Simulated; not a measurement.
# Molecular dynamics, with input and output: C2H4ClI (part 1 of 2)

C2H4ClI, SMILES ClCCI, computed with RKS revPBE-d4/def2-SVP.

The geometry comes from this level: PBE0-D4/def2-TZVP. Figures and captions count atoms from 1; the log counts them from 0 in places.

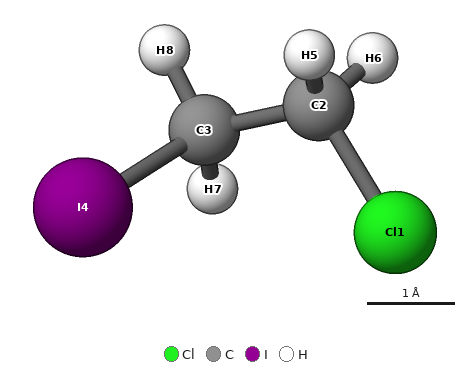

The starting structure (ball-and-stick view, seen at a tilt; atoms are numbered from 1 in the order of the input). Bond lengths as drawn: C–C 1.50 Å, C–Cl 1.78 Å, C–H 1.09 Å and C–I 2.14 Å.

Input file:
```yaml
crystal:
  periodic: [false, false, false]
  atoms:
    - {symbol: Cl, position_ang: [-1.741618, 1.038420, 0.521662]}
    - {symbol: C, position_ang: [-0.012172, 0.740933, 0.247038]}
    - {symbol: C, position_ang: [0.289345, -0.699098, -0.058190]}
    - {symbol: I, position_ang: [-0.486392, -1.347397, -1.942535]}
    - {symbol: H, position_ang: [0.307013, 1.401398, -0.557943]}
    - {symbol: H, position_ang: [0.502515, 1.027561, 1.166918]}
    - {symbol: H, position_ang: [-0.133094, -1.368722, 0.687474]}
    - {symbol: H, position_ang: [1.366502, -0.850095, -0.120323]}
basis:
  gaussian: {orbitals: def2-SVP}
hamiltonian: {xc: {name: revPBE}, dispersion: d4}
md: {timestep: 1 fs, n_steps: 50, ensemble: nvt_langevin, temperature: 500, initial_velocities: maxwell_boltzmann, friction: 0.01, seed: 261}
```

Launched with:
```bash
dft run in.yaml --threads 4 --pin off --events-out ev --progress --plain --max-ram 10444MiB
```

Output:
```
Functional definition: revPBE
  name "revPBE"
  cite "Zhang & Yang, Phys. Rev. Lett. 80, 890 (1998) doi:10.1103/PhysRevLett.80.890"
  cite "Perdew, Burke & Ernzerhof, Phys. Rev. Lett. 77, 3865 (1996) doi:10.1103/PhysRevLett.77.3865"
  parameter kappa = 1.245
  parameter beta = 0.06672455060314922
  exchange = pbe_x(kappa = kappa, mu = beta*pi^2/3)
  correlation = pbe_c(beta = beta)
1059 factors; their error is unknown
mean field evaluation 1: about -22748.1052 eV, gradient 5.3e1 eV
mean field evaluation 2: about -22729.8254 eV, gradient 9.2e1 eV
mean field evaluation 4: about -22755.3577 eV, gradient 3.3e0 eV
mean field evaluation 8: about -22755.3924 eV, gradient 3.5e-2 eV
mean field evaluation 16: about -22755.3535 eV, gradient 8.2e-5 eV
mean field -22755.35354097 eV, -836.2438184980 hartree, gradient 1.2e-5 eV, S^2 0.000000; 0 other end points of the search recorded, 0 dependent functions left out
the calculation of the forces begins
reference -22755.35357885 eV, -836.2438198902 hartree; 29, 29 occupied and 63, 63 virtual orbitals, 1059 factors
md step     0: t =     0.00 fs  T =   437.5 K  F+E_penalty+E_count = -22755.94864668 eV  E_kin = 0.452410 eV  (27 SCF iters)
these checks for a lower state are left out or cut short: starts, cluster_reference, orbital_swaps, neighbouring_geometries, increment
1059 factors; their error is unknown
mean field -22755.27621130 eV, -836.2409766853 hartree, gradient 1.5e-5 eV, S^2 0.000000; 0 other end points of the search recorded, 0 dependent functions left out
the calculation of the forces begins
reference -22755.27624913 eV, -836.2409780753 hartree; 29, 29 occupied and 63, 63 virtual orbitals, 1059 factors
md step     1: t =     1.00 fs  T =   378.5 K  F+E_penalty+E_count = -22755.87235400 eV  E_kin = 0.391445 eV  (29 SCF iters, 5 dispersion substeps)
[... from here on the SCF iterations and repeated set-up lines of each step are left out, up to the last step ...]
md step     2: t =     2.00 fs  T =   330.5 K  F+E_penalty+E_count = -22755.79262585 eV  E_kin = 0.341798 eV  (29 SCF iters, 5 dispersion substeps)
md step     3: t =     3.00 fs  T =   324.0 K  F+E_penalty+E_count = -22755.80283791 eV  E_kin = 0.335007 eV  (30 SCF iters, 5 dispersion substeps)
md step     4: t =     4.00 fs  T =   305.4 K  F+E_penalty+E_count = -22755.82315496 eV  E_kin = 0.315802 eV  (30 SCF iters, 5 dispersion substeps)
md step     5: t =     5.00 fs  T =   279.0 K  F+E_penalty+E_count = -22755.77692687 eV  E_kin = 0.288510 eV  (30 SCF iters, 5 dispersion substeps)
md step     6: t =     6.00 fs  T =   211.7 K  F+E_penalty+E_count = -22755.69880591 eV  E_kin = 0.218864 eV  (30 SCF iters, 5 dispersion substeps)
md step     7: t =     7.00 fs  T =   178.6 K  F+E_penalty+E_count = -22755.65433735 eV  E_kin = 0.184657 eV  (30 SCF iters, 5 dispersion substeps)
md step     8: t =     8.00 fs  T =   200.2 K  F+E_penalty+E_count = -22755.67920241 eV  E_kin = 0.207009 eV  (31 SCF iters, 5 dispersion substeps)
md step     9: t =     9.00 fs  T =   257.9 K  F+E_penalty+E_count = -22755.74757243 eV  E_kin = 0.266640 eV  (31 SCF iters, 5 dispersion substeps)
md step    10: t =    10.00 fs  T =   327.4 K  F+E_penalty+E_count = -22755.82095937 eV  E_kin = 0.338553 eV  (30 SCF iters, 5 dispersion substeps)
md step    11: t =    11.00 fs  T =   355.8 K  F+E_penalty+E_count = -22755.86315052 eV  E_kin = 0.367931 eV  (29 SCF iters, 5 dispersion substeps)
md step    12: t =    12.00 fs  T =   347.6 K  F+E_penalty+E_count = -22755.85657227 eV  E_kin = 0.359486 eV  (30 SCF iters, 5 dispersion substeps)
md step    13: t =    13.00 fs  T =   303.2 K  F+E_penalty+E_count = -22755.84173840 eV  E_kin = 0.313518 eV  (30 SCF iters, 5 dispersion substeps)
md step    14: t =    14.00 fs  T =   353.5 K  F+E_penalty+E_count = -22755.88367175 eV  E_kin = 0.365575 eV  (29 SCF iters, 5 dispersion substeps)
md step    15: t =    15.00 fs  T =   426.2 K  F+E_penalty+E_count = -22755.94218511 eV  E_kin = 0.440769 eV  (30 SCF iters, 5 dispersion substeps)
md step    16: t =    16.00 fs  T =   411.0 K  F+E_penalty+E_count = -22755.93569667 eV  E_kin = 0.425033 eV  (30 SCF iters, 5 dispersion substeps)
md step    17: t =    17.00 fs  T =   354.8 K  F+E_penalty+E_count = -22755.87539047 eV  E_kin = 0.366866 eV  (30 SCF iters, 5 dispersion substeps)
md step    18: t =    18.00 fs  T =   333.0 K  F+E_penalty+E_count = -22755.81250052 eV  E_kin = 0.344331 eV  (27 SCF iters, 5 dispersion substeps)
md step    19: t =    19.00 fs  T =   296.6 K  F+E_penalty+E_count = -22755.78037801 eV  E_kin = 0.306685 eV  (30 SCF iters, 5 dispersion substeps)
md step    20: t =    20.00 fs  T =   306.9 K  F+E_penalty+E_count = -22755.78923567 eV  E_kin = 0.317367 eV  (30 SCF iters, 5 dispersion substeps)
md step    21: t =    21.00 fs  T =   346.5 K  F+E_penalty+E_count = -22755.81002620 eV  E_kin = 0.358308 eV  (30 SCF iters, 5 dispersion substeps)
md step    22: t =    22.00 fs  T =   288.7 K  F+E_penalty+E_count = -22755.79788621 eV  E_kin = 0.298500 eV  (30 SCF iters, 5 dispersion substeps)
md step    23: t =    23.00 fs  T =   231.0 K  F+E_penalty+E_count = -22755.74906374 eV  E_kin = 0.238844 eV  (30 SCF iters, 5 dispersion substeps)
md step    24: t =    24.00 fs  T =   216.8 K  F+E_penalty+E_count = -22755.68026788 eV  E_kin = 0.224233 eV  (31 SCF iters, 5 dispersion substeps)
md step    25: t =    25.00 fs  T =   192.3 K  F+E_penalty+E_count = -22755.64495508 eV  E_kin = 0.198846 eV  (31 SCF iters, 5 dispersion substeps)
md step    26: t =    26.00 fs  T =   257.1 K  F+E_penalty+E_count = -22755.69552384 eV  E_kin = 0.265841 eV  (31 SCF iters, 5 dispersion substeps)
md step    27: t =    27.00 fs  T =   299.4 K  F+E_penalty+E_count = -22755.74994887 eV  E_kin = 0.309610 eV  (30 SCF iters, 5 dispersion substeps)
md step    28: t =    28.00 fs  T =   325.3 K  F+E_penalty+E_count = -22755.74394582 eV  E_kin = 0.336341 eV  (30 SCF iters, 5 dispersion substeps)
md step    29: t =    29.00 fs  T =   274.8 K  F+E_penalty+E_count = -22755.70419507 eV  E_kin = 0.284130 eV  (30 SCF iters, 5 dispersion substeps)
md step    30: t =    30.00 fs  T =   254.9 K  F+E_penalty+E_count = -22755.68341304 eV  E_kin = 0.263595 eV  (31 SCF iters, 5 dispersion substeps)
md step    31: t =    31.00 fs  T =   277.5 K  F+E_penalty+E_count = -22755.69617359 eV  E_kin = 0.286932 eV  (30 SCF iters, 5 dispersion substeps)
md step    32: t =    32.00 fs  T =   302.9 K  F+E_penalty+E_count = -22755.73420003 eV  E_kin = 0.313216 eV  (30 SCF iters, 5 dispersion substeps)
md step    33: t =    33.00 fs  T =   329.2 K  F+E_penalty+E_count = -22755.77813244 eV  E_kin = 0.340401 eV  (30 SCF iters, 5 dispersion substeps)
md step    34: t =    34.00 fs  T =   381.8 K  F+E_penalty+E_count = -22755.81026375 eV  E_kin = 0.394814 eV  (30 SCF iters, 5 dispersion substeps)
md step    35: t =    35.00 fs  T =   391.2 K  F+E_penalty+E_count = -22755.78885276 eV  E_kin = 0.404517 eV  (30 SCF iters, 5 dispersion substeps)
md step    36: t =    36.00 fs  T =   293.8 K  F+E_penalty+E_count = -22755.71740447 eV  E_kin = 0.303856 eV  (28 SCF iters, 5 dispersion substeps)
md step    37: t =    37.00 fs  T =   265.1 K  F+E_penalty+E_count = -22755.68072667 eV  E_kin = 0.274139 eV  (31 SCF iters, 5 dispersion substeps)
md step    38: t =    38.00 fs  T =   318.4 K  F+E_penalty+E_count = -22755.71239417 eV  E_kin = 0.329282 eV  (31 SCF iters, 5 dispersion substeps)
md step    39: t =    39.00 fs  T =   320.8 K  F+E_penalty+E_count = -22755.74026036 eV  E_kin = 0.331759 eV  (30 SCF iters, 5 dispersion substeps)
md step    40: t =    40.00 fs  T =   302.5 K  F+E_penalty+E_count = -22755.72619843 eV  E_kin = 0.312816 eV  (30 SCF iters, 5 dispersion substeps)
md step    41: t =    41.00 fs  T =   285.3 K  F+E_penalty+E_count = -22755.68637469 eV  E_kin = 0.295074 eV  (30 SCF iters, 5 dispersion substeps)
md step    42: t =    42.00 fs  T =   256.8 K  F+E_penalty+E_count = -22755.65521084 eV  E_kin = 0.265586 eV  (30 SCF iters, 5 dispersion substeps)
md step    43: t =    43.00 fs  T =   234.5 K  F+E_penalty+E_count = -22755.66305719 eV  E_kin = 0.242514 eV  (30 SCF iters, 5 dispersion substeps)
md step    44: t =    44.00 fs  T =   316.1 K  F+E_penalty+E_count = -22755.71973960 eV  E_kin = 0.326885 eV  (30 SCF iters, 5 dispersion substeps)
md step    45: t =    45.00 fs  T =   399.6 K  F+E_penalty+E_count = -22755.77533139 eV  E_kin = 0.413265 eV  (30 SCF iters, 5 dispersion substeps)
md step    46: t =    46.00 fs  T =   391.1 K  F+E_penalty+E_count = -22755.75666555 eV  E_kin = 0.404466 eV  (30 SCF iters, 5 dispersion substeps)
md step    47: t =    47.00 fs  T =   307.6 K  F+E_penalty+E_count = -22755.67737665 eV  E_kin = 0.318044 eV  (30 SCF iters, 5 dispersion substeps)
md step    48: t =    48.00 fs  T =   287.8 K  F+E_penalty+E_count = -22755.66038242 eV  E_kin = 0.297613 eV  (30 SCF iters, 5 dispersion substeps)
md step    49: t =    49.00 fs  T =   363.1 K  F+E_penalty+E_count = -22755.73680697 eV  E_kin = 0.375453 eV  (30 SCF iters, 5 dispersion substeps)
these checks for a lower state are left out or cut short: starts, cluster_reference, orbital_swaps, neighbouring_geometries, increment
1059 factors; their error is unknown
mean field -22755.22992681 eV, -836.2392757613 hartree, gradient 1.9e-5 eV, S^2 0.000000; 0 other end points of the search recorded, 0 dependent functions left out
the calculation of the forces begins
reference -22755.22996547 eV, -836.2392771820 hartree; 29, 29 occupied and 63, 63 virtual orbitals, 1059 factors
1059 factors; their error is unknown
mean field evaluation 416: about -22755.2299 eV, gradient 5.3e-2 eV
mean field -22755.22992681 eV, -836.2392757613 hartree, gradient 2.2e-5 eV, S^2 0.000000; 1 other end points of the search recorded, 0 dependent functions left out
the calculation of the forces begins
reference -22755.22996547 eV, -836.2392771820 hartree; 29, 29 occupied and 63, 63 virtual orbitals, 1059 factors
md step    50: t =    50.00 fs  T =   448.2 K  F+E_penalty+E_count = -22755.81028804 eV  E_kin = 0.463526 eV  (27 SCF iters, 5 dispersion substeps)
```

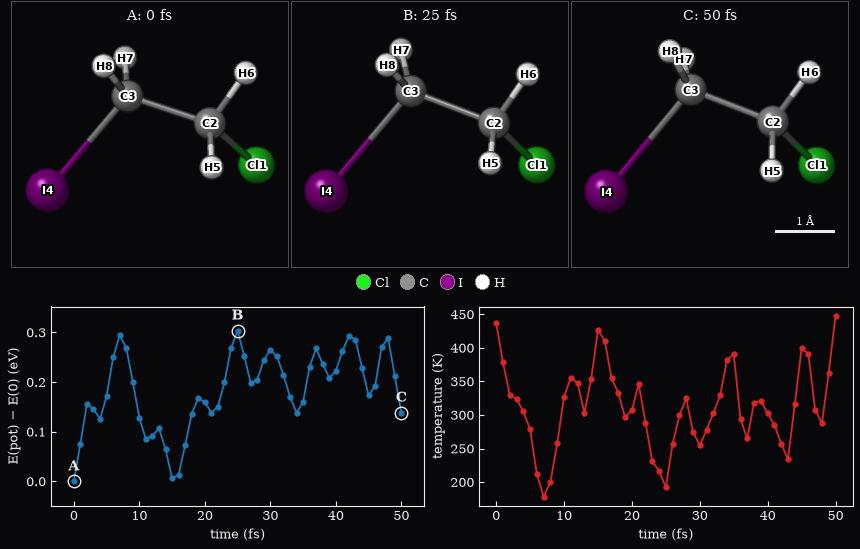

Frames of the molecular dynamics (ball-and-stick, seen at a tilt) above the curves, on which the letters mark them. The trajectory kept here has 51 frames over 50 fs. The temperature starts at 438 K, ranges from 179 to 448 K and averages 311 K over the second half. The potential energy ends 0.138 eV above its first value. After an unweighted best fit of the last frame on the first, the root-mean-square displacement is 0.11 Å, and H8 has moved furthest (0.18 Å).

```
Total energy: -22755.81032670 eV, -836.2606050641 hartree
Atom 0 at    -1.768320     1.224613     0.310197 Å, force    -0.196309     0.045387     0.256392 eV/Å
Atom 1 at    -0.051314     0.720701     0.326241 Å, force     0.311129    -0.067657    -0.723038 eV/Å
Atom 2 at     0.131270    -0.775494     0.148661 Å, force    -0.412868    -0.765031    -0.372005 eV/Å
Atom 3 at    -0.538845    -1.393759    -1.955575 Å, force     0.560155     0.150280     0.673288 eV/Å
Atom 4 at     0.410260     1.289822    -0.525094 Å, force     0.095034    -0.282638     0.537855 eV/Å
Atom 5 at     0.437916     1.004635     1.279169 Å, force    -0.162774     0.232606     0.120186 eV/Å
Atom 6 at    -0.615374    -1.411769     0.702385 Å, force     0.620416     0.580560     0.056779 eV/Å
Atom 7 at     1.197397    -1.094182     0.379165 Å, force    -0.814782     0.106493    -0.549457 eV/Å
Dipole moment:     0.378241     0.042105     0.334254 e Å
```

Trajectory as extended XYZ (Å, eV, eV/Å), 25 of the 51 frames kept, from step=0 to step=50:
```
8
Properties=species:S:1:pos:R:3:forces:R:3 step=0 time_fs=0.0 energy=-22755.94865 temperature=437.5
Cl   -1.7416    1.0384    0.5217   -0.6156   0.1225   0.0910
C    -0.0122    0.7409    0.2470   -0.1182  -0.1467   0.0363
C     0.2893   -0.6991   -0.0582    0.0180   0.1937  -0.0322
I    -0.4864   -1.3474   -1.9425   -0.2481  -0.2385  -0.5882
H     0.3070    1.4014   -0.5579    0.2475   0.3716  -0.4257
H     0.5025    1.0276    1.1669    0.3332   0.1558   0.4742
H    -0.1331   -1.3687    0.6875   -0.2108  -0.3608   0.4457
H     1.3665   -0.8501   -0.1203    0.5940  -0.0976  -0.0010
8
Properties=species:S:1:pos:R:3:forces:R:3 step=2 time_fs=2.0 energy=-22755.79263 temperature=330.5
Cl   -1.7409    1.0489    0.5106   -0.8154   0.0023   0.2112
C    -0.0183    0.7323    0.2589   -1.0084  -0.7258  -2.2478
C     0.2900   -0.7065   -0.0571   -0.2366  -0.0075   0.2917
I    -0.4848   -1.3487   -1.9406   -0.3464  -0.2613  -0.6202
H     0.2717    1.4055   -0.5338    0.4730   0.4999  -0.7381
H     0.4704    1.0178    1.1178    1.5489   0.8058   2.7571
H    -0.1835   -1.3205    0.7205    0.0607  -0.4407   0.0922
H     1.3618   -0.9219   -0.1453    0.3242   0.1272   0.2539
8
Properties=species:S:1:pos:R:3:forces:R:3 step=4 time_fs=4.0 energy=-22755.82315 temperature=305.4
Cl   -1.7400    1.0591    0.5000   -1.0456  -0.1133   0.2946
C    -0.0289    0.7229    0.2655    0.7080   0.8331  -1.1843
C     0.2910   -0.7110   -0.0590   -0.3269  -0.5718   0.9847
I    -0.4838   -1.3497   -1.9390   -0.4350  -0.2785  -0.6986
H     0.2504    1.4303   -0.5384    0.3833  -0.1245  -0.0817
H     0.4879    1.0448    1.1636    0.4473   0.0644   0.7591
H    -0.2338   -1.2886    0.7523    0.5354  -0.2564  -0.5575
H     1.3674   -0.9878   -0.1604   -0.2665   0.4470   0.4836
8
Properties=species:S:1:pos:R:3:forces:R:3 step=6 time_fs=6.0 energy=-22755.69881 temperature=211.7
Cl   -1.7419    1.0691    0.4883   -1.1059  -0.1942   0.3290
C    -0.0357    0.7169    0.2682    2.0902   2.1821   0.0801
C     0.2893   -0.7143   -0.0589   -0.7581  -0.7249   1.4086
I    -0.4827   -1.3508   -1.9373   -0.4768  -0.2861  -0.7609
H     0.2424    1.4519   -0.5470    0.3131  -0.6254   0.4820
H     0.5169    1.0715    1.2353   -0.6365  -0.6708  -1.2284
H    -0.2694   -1.2658    0.7676    0.7535  -0.2361  -0.8485
H     1.3531   -1.0303   -0.1540   -0.1795   0.5554   0.5380
8
Properties=species:S:1:pos:R:3:forces:R:3 step=8 time_fs=8.0 energy=-22755.67920 temperature=200.2
Cl   -1.7458    1.0788    0.4767   -0.9716  -0.2096   0.3139
C    -0.0340    0.7193    0.2719    2.2050   2.1458   0.4717
C     0.2842   -0.7176   -0.0531   -0.9088  -0.2970   1.1150
I    -0.4818   -1.3523   -1.9365   -0.4394  -0.2647  -0.7290
H     0.2509    1.4471   -0.5416    0.3408  -0.5289   0.4438
H     0.5234    1.0753    1.2632   -0.8520  -0.7854  -1.6310
H    -0.2783   -1.2483    0.7545    0.4183  -0.5644  -0.4241
H     1.3312   -1.0531   -0.1225    0.2077   0.5042   0.4396
```

Cost: a run of the calculation behind this (8 atoms in its input) took 49 s (wall time) on 4 threads of Arm Neoverse V1. The host was shared, and the program was a development build.
